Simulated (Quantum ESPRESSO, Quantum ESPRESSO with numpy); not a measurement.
# Band extrema and thermoelectric coefficients of SnS, part 2 of 2

Wanted: the gap, valleys, effective masses and constant-relaxation-time transport of SnS.

Quantum ESPRESSO 7.5; DFT PBEsol, scalar-relativistic, plane waves, PseudoDojo norm-conserving pseudopotentials.

So far. Step 2 (A first look on a coarse mesh): The cell starts near rest (-0.6 GPa), and the mesh shows a gap of 0.92 eV. Step 7 (Curvature at the band edges): The refined gap is 0.698 eV, 226 meV under the value on the ground-state mesh, which misses an extremum.

### 8. Transport from the interpolated bands

The bands are interpolated by star functions and summed on a fine mesh. With rigid bands and one relaxation time τ, the Seebeck coefficient is free of τ and the conductivities scale with it.

This step: DFT PBEsol, scalar-relativistic, plane waves, PseudoDojo norm-conserving pseudopotentials (Quantum ESPRESSO with numpy post-processing).

Numbers from this step:

```yaml
hole_density_of_states_mass_at_300_k: 0.545 m_e, all valleys
electron_density_of_states_mass_at_300_k: 0.245 m_e, all valleys; rough where light
gap_used: 0.6978 eV
```

Rigid bands, constant relaxation time; rows that the mesh does not resolve are left out. Transport, by row, the first 40 of 46 rows:

```csv
T (K),"doping (cm^-3, + holes)",mu - E_VBM (eV),S x (uV/K),S y (uV/K),S z (uV/K),sigma/tau x (1/(Ω m s)),sigma/tau y (1/(Ω m s)),sigma/tau z (1/(Ω m s)),kappa_e/tau x (W/(m K s)),kappa_e/tau y (W/(m K s)),kappa_e/tau z (W/(m K s)),S² sigma/tau x (W/(m K² s)),S² sigma/tau y (W/(m K² s)),S² sigma/tau z (W/(m K² s)),"R_H, B along z (cm³/C)",Lorenz number (1e-8 V²/K²),conductivity mass (m_e),minority/majority carriers,mean S with tau ~ 1/DOS (uV/K)
300,-1.00e21,1.109,-46,-35.5,-41.1,1.43e20,6.47e19,6.48e19,9.88e14,4.64e14,4.54e14,3.03e11,8.16e10,1.10e11,-0.00491,2.33,0.31,2.30e-21,-13.2
300,-3.00e20,0.9745,-88.7,-48.5,-66,4.31e19,2.96e19,2.38e19,3.17e14,2.21e14,1.78e14,3.39e11,6.95e10,1.04e11,-0.0135,2.47,0.263,1.40e-18,-8.9
300,-1.00e20,0.8804,-148.2,-61,-76.4,1.01e19,1.52e19,9.63e18,8.05e13,1.10e14,7.58e13,2.23e11,5.63e10,5.61e10,-0.0387,2.54,0.242,1.60e-16,-10.5
300,-3.00e18,0.7022,-305.7,-265.1,-267.5,1.58e17,7.28e17,4.09e17,1.61e12,4.01e12,2.39e12,1.47e10,5.11e10,2.93e10,-1.98,2.06,0.196,5.40e-12,-211.6
300,-1.00e18,0.6706,-393.3,-356.2,-358.4,5.26e16,2.46e17,1.38e17,5.22e11,1.33e12,7.91e11,8.13e9,3.12e10,1.77e10,-5.98,2.02,0.194,5.50e-11,-302.3
300,-1.00e17,0.6096,-588.4,-553.1,-555,5.26e15,2.47e16,1.39e16,5.15e10,1.32e11,7.88e10,1.82e9,7.55e9,4.27e9,-60,2,0.193,5.80e-9,-499.1
300,1.00e17,0.1193,746.2,728.7,714.4,1.01e15,1.15e16,4.45e15,7.30e9,6.22e10,2.71e10,5.63e8,6.10e9,2.27e9,63.9,1.9,0.499,5.80e-9,643.1
300,1.00e18,0.0595,548.2,530.6,516.5,1.01e16,1.15e17,4.44e16,7.29e10,6.20e11,2.70e11,3.03e9,3.23e10,1.18e10,6.39,1.9,0.499,5.80e-11,445.4
300,3.00e18,0.0307,454.5,436.7,423,3.02e16,3.44e17,1.32e17,2.19e11,1.85e12,8.08e11,6.25e9,6.55e10,2.37e10,2.13,1.9,0.501,6.30e-12,352.4
300,1.00e19,-0.0018,354.1,335.5,323.1,1.00e17,1.14e18,4.32e17,7.25e11,6.11e12,2.66e12,1.26e10,1.28e11,4.51e10,0.638,1.9,0.507,5.40e-13,254.5
300,3.00e19,-0.0341,267.6,247,238.3,2.97e17,3.33e18,1.23e18,2.16e12,1.78e13,7.76e12,2.13e10,2.03e11,7.00e10,0.212,1.9,0.522,5.10e-14,175.6
300,1.00e20,-0.0773,184.5,156.5,159.6,9.75e17,1.05e19,3.70e18,7.29e12,5.66e13,2.42e13,3.32e10,2.58e11,9.43e10,0.0624,1.93,0.556,2.90e-15,115.1
300,3.00e20,-0.139,126.1,81.7,99.7,3.27e18,2.88e19,1.08e19,2.42e13,1.72e14,7.02e13,5.21e10,1.92e11,1.07e11,0.0194,2.07,0.593,8.90e-17,72.2
300,1.00e21,-0.2827,51.8,29.9,40,1.77e19,7.55e19,3.82e19,1.20e14,5.28e14,2.62e14,4.75e10,6.74e10,6.12e10,0.00417,2.31,0.643,1.00e-19,12.8
600,-1.00e21,1.095,-83.6,-67.8,-76,1.36e20,6.24e19,6.15e19,1.71e15,8.61e14,7.91e14,9.46e11,2.86e11,3.55e11,-0.00487,2.16,0.326,3.90e-11,-20.2
600,-3.00e20,0.9487,-154.3,-95.6,-121.4,4.17e19,2.76e19,2.26e19,5.36e14,3.99e14,3.27e14,9.94e11,2.52e11,3.33e11,-0.0138,2.29,0.276,2.20e-9,-27.2
600,-1.00e20,0.8459,-234.4,-129.5,-158.4,1.17e19,1.29e19,8.89e18,1.70e14,1.78e14,1.40e14,6.41e11,2.16e11,2.23e11,-0.0381,2.43,0.253,4.90e-8,-53.1
600,-3.00e19,0.7543,-325.6,-195.2,-219.1,2.84e18,4.87e18,3.06e18,5.05e13,6.10e13,4.70e13,3.01e11,1.85e11,1.47e11,-0.133,2.45,0.236,9.60e-7,-121
600,-1.00e19,0.6854,-410.9,-275.8,-296.8,8.63e17,1.77e18,1.08e18,1.70e13,2.11e13,1.61e13,1.46e11,1.34e11,9.51e10,-0.417,2.43,0.228,1.10e-5,-203.4
600,-3.00e18,0.6183,-509.8,-374.1,-393.9,2.50e17,5.48e17,3.31e17,5.15e12,6.45e12,4.87e12,6.50e10,7.66e10,5.14e10,-1.42,2.43,0.225,1.30e-4,-302.4
600,-1.00e18,0.5601,-602.5,-466.1,-485.9,8.26e16,1.85e17,1.11e17,1.75e12,2.34e12,1.70e12,3.00e10,4.01e10,2.63e10,-4.27,2.55,0.224,0.0012,-395.5
600,-1.00e17,0.4458,-765.4,-571.6,-618.8,9.26e15,2.17e16,1.28e16,4.57e11,1.97e12,8.93e11,5.43e9,7.08e9,4.91e9,-35.8,12.7,-,0.1,-573.8
600,1.00e17,0.3272,91.2,539.7,432.1,2.22e15,1.30e16,5.49e15,1.14e12,3.01e12,1.72e12,18400000,3.79e9,1.02e9,-0.888,47.3,-,0.1,-160.9
600,1.00e18,0.2135,654.5,611.8,622.7,1.18e16,9.85e16,3.83e16,3.73e11,1.28e12,6.66e11,5.04e9,3.69e10,1.48e10,5.42,2.6,0.57,0.0012,540.2
600,3.00e18,0.1565,574.4,520.8,533.8,3.50e16,2.94e17,1.14e17,5.58e11,2.82e12,1.36e12,1.15e10,7.98e10,3.25e10,1.85,1.78,0.572,1.40e-4,470.6
600,1.00e19,0.0933,472.9,417.9,431.5,1.17e17,9.78e17,3.79e17,1.65e12,9.02e12,4.27e12,2.61e10,1.71e11,7.06e10,0.554,1.69,0.574,1.20e-5,371.3
600,3.00e19,0.0338,380.1,324.4,339.1,3.53e17,2.91e18,1.13e18,4.90e12,2.69e13,1.27e13,5.10e10,3.06e11,1.30e11,0.184,1.69,0.578,1.30e-6,281.1
600,1.00e20,-0.0377,281.2,224.1,241.8,1.21e18,9.43e18,3.70e18,1.65e13,9.00e13,4.16e13,9.59e10,4.74e11,2.17e11,0.0538,1.72,0.589,9.70e-8,189.5
600,3.00e20,-0.1208,194.7,137.8,158.6,4.03e18,2.64e19,1.10e19,5.30e13,2.76e14,1.25e14,1.53e11,5.02e11,2.77e11,0.0168,1.82,0.611,6.50e-9,113.4
600,1.00e21,-0.2683,104.6,64.7,77.3,1.70e19,7.09e19,3.56e19,2.33e14,9.09e14,4.34e14,1.85e11,2.97e11,2.13e11,0.00401,2.13,0.685,1.10e-10,28.2
900,-1.00e21,1.072,-117.4,-96.5,-105.7,1.26e20,5.90e19,5.73e19,2.19e15,1.15e15,1.04e15,1.74e12,5.49e11,6.40e11,-0.00485,2.01,0.348,1.50e-7,-31
900,-3.00e20,0.9097,-200.5,-141,-166.6,3.95e19,2.47e19,2.09e19,6.91e14,5.03e14,4.14e14,1.59e12,4.92e11,5.79e11,-0.0143,2.1,0.298,4.10e-6,-55.4
900,-1.00e20,0.7921,-288,-194.6,-226.2,1.23e19,1.05e19,7.87e18,2.31e14,2.10e14,1.70e14,1.02e12,3.97e11,4.03e11,-0.0398,2.21,0.276,5.50e-5,-104.2
900,-3.00e19,0.682,-388.2,-274.6,-307,3.43e18,3.63e18,2.56e18,7.02e13,7.27e13,5.79e13,5.17e11,2.74e11,2.41e11,-0.13,2.32,0.264,7.60e-4,-186.1
900,-1.00e19,0.5914,-479.7,-355.2,-389.3,1.12e18,1.29e18,8.87e17,2.53e13,3.31e13,2.37e13,2.57e11,1.63e11,1.34e11,-0.384,2.77,0.259,0.0073,-272.3
900,-3.00e18,0.5011,-565.5,-399.2,-450.8,3.58e17,4.40e17,2.96e17,1.34e13,3.49e13,1.89e13,1.14e11,7.01e10,6.01e10,-1.13,6.84,-,0.073,-360.3
900,-1.00e18,0.4414,-586.6,-296.2,-398.1,1.72e17,2.40e17,1.53e17,1.58e13,5.38e13,2.75e13,5.91e10,2.11e10,2.42e10,-1.96,19.1,-,0.34,-397
900,-1.00e17,0.4036,-543.5,-105,-252.9,1.13e17,1.92e17,1.12e17,2.10e13,6.54e13,3.52e13,3.33e10,2.12e9,7.20e9,-2.17,32.4,-,0.89,-384
900,1.00e17,0.3948,-521.4,-47.3,-202.6,1.03e17,1.88e17,1.07e17,2.25e13,6.67e13,3.67e13,2.80e10,4.20e8,4.40e9,-2.11,35.2,-,0.89,-372.9
900,1.00e18,0.3571,-354.1,204.3,56.2,7.61e16,1.96e17,9.96e16,2.91e13,6.41e13,3.90e13,9.54e9,8.16e9,3.15e8,-1.34,39.6,-,0.34,-273.5
```

Mean of the diagonal. The Seebeck coefficient by p-type doping:

```csv
p-type doping (cm^-3),300 K (μV/K),600 K (μV/K),900 K (μV/K)
1.0e17,730,354,-257
1.0e18,532,630,-31.2
3.0e18,438,543,304
1.0e19,338,441,453
3.0e19,251,348,395
1.0e20,167,249,298
3.0e20,102,164,208
1.0e21,40.5,82.2,122
```

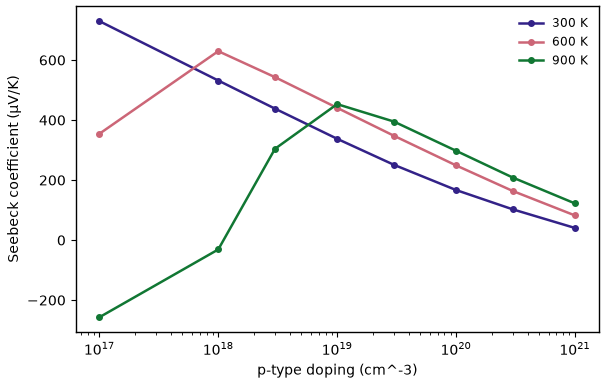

Seebeck coefficient, plotted against p-type doping.

The density of states has structure finer than the step of the table below, so its rows give means over 0.2 eV, whole bins alone (the curve runs from -1.5 to 2.18 eV). Peaks (eV: height): -1.08: 6.44, -0.54: 7.92, 1.92: 5.77.

Table of density of states by energy, zero at the valence-band maximum; means over each step:

```csv
energy (eV),density of states (states/eV/cell)
-1.4,4.98
-1.2,5.37
-1.0,5.28
-0.8,5.20
-0.6,6.40
-0.4,2.19
-0.2,0.923
0.0,0.129
0.2,0
0.4,0
0.6,0
0.8,0.107
1.0,0.769
1.2,1.94
1.4,3.09
1.6,3.76
1.8,5.06
2.0,4.83
```

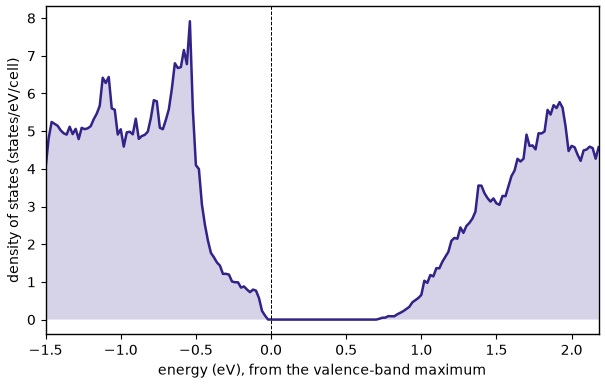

Density of states against energy.

The hot, lightly doped rows show conduction by both carriers. Its onset is set by the gap, which a semilocal level does not get right.

Settings: bands on 6×12×12 points, 1264 star functions (5 a point), sums on 28×81×72; no shift of the gap.

The thermal density-of-states mass of electrons, 0.24 mₑ, differs from 0.36 mₑ from the curvature and the valley count: the parabola holds only over less than kT, as along a flat, narrow band, or the sum near the edge is coarse.

### 9. Outcome

```
gap                                                      : 0.698 eV, indirect
valence-band maximum                                     : Γ–Z at 0.88
conduction-band minimum                                  : Γ–Y at 0.64
electron masses (mₑ)                                     : 0.11, 0.186, 0.576
electron valleys                                         : 2
hole masses (mₑ)                                         : 0.179, 0.254, 2.58
hole valleys                                             : 2
Seebeck coefficient at 300 K, p-type 1e19 cm⁻³ (x, y, z) : 354, 336, 323 µV/K
```

SnS has an indirect gap of 0.70 eV at this level, from Γ–Z at 0.88 to Γ–Y at 0.64, with conductivity masses of 0.18 mₑ (from the curvature) for electrons and 0.30 mₑ for holes. The conduction valley is strongly anisotropic: its heaviest mass is 5.2 times its lightest. A second conduction valley lies only 0.152 eV higher and fills at high doping or temperature. At 1e20 cm⁻³ and 300 K the power factor over τ is about equal for electrons and holes. At low doping and high temperature, carriers excited across this gap cut the Seebeck coefficient and raise the Lorenz number. Between 1e17 and 1e18 cm⁻³ the Seebeck coefficient of holes falls by 198 µV/K, the (k/e) ln 10 = 198 µV/K a decade of a non-degenerate gas. Semilocal functionals usually give gaps that are too small, and light masses that are too light along with them. Spin–orbit coupling is left out, which can shift and split bands of the heavier elements. Principal masses come from a fit over all directions and scatter against single directions by up to about 15 % where the bands are not parabolic.

Calculation against experiment:

| quantity | measured | PBEsol PseudoDojo norm-conserving, Quantum ESPRESSO |
| --- | --- | --- |
| band gap (direct gap) (eV) | 1.39 | 0.84 (-0.55 eV) |

Measured values from arxiv:2007.03449 (2020).

**Verdict.** The band gap is off by -0.55 eV. Spin-orbit coupling, left out here, can change the gap with such heavy elements. Zero-point and thermal motion shift the measured gap.

Measured cost of this study's runs, whether or not they are used above (Quantum ESPRESSO's pw.x, PBEsol, SnS, 8 atoms, cutoff 72 Ry), all on 4 MPI ranks of Arm Neoverse V2, shared host:

| run | k-mesh | dense mesh | runs | wall time |
| --- | --- | --- | --- | --- |
| SCF | 2×4×4 | – | 1 | 53 s |
| SCF | 4×8×6 | – | 1 | 3.6 min |
| states at fixed density | 6×12×12 | 6×12×12 | 1 | 6.3 min |
| bands at fixed density | – | – | 3 | 2.1 to 9.2 min each |

Each time is that of one step. Some steps read the files of earlier runs, which need not all be listed here.

[Launcher and loader lines and one remark on files are left out of these logs.]

[Logs are printed without paths, hosts, clocks, repeated set-up lines and the standing remarks that a program may print on its own settings, such as how far it seeks lower states.]

[Hosts, paths, dates, database ids (printed as entryN), source tags and the programs' standing remarks are cut or masked in the printed files.]
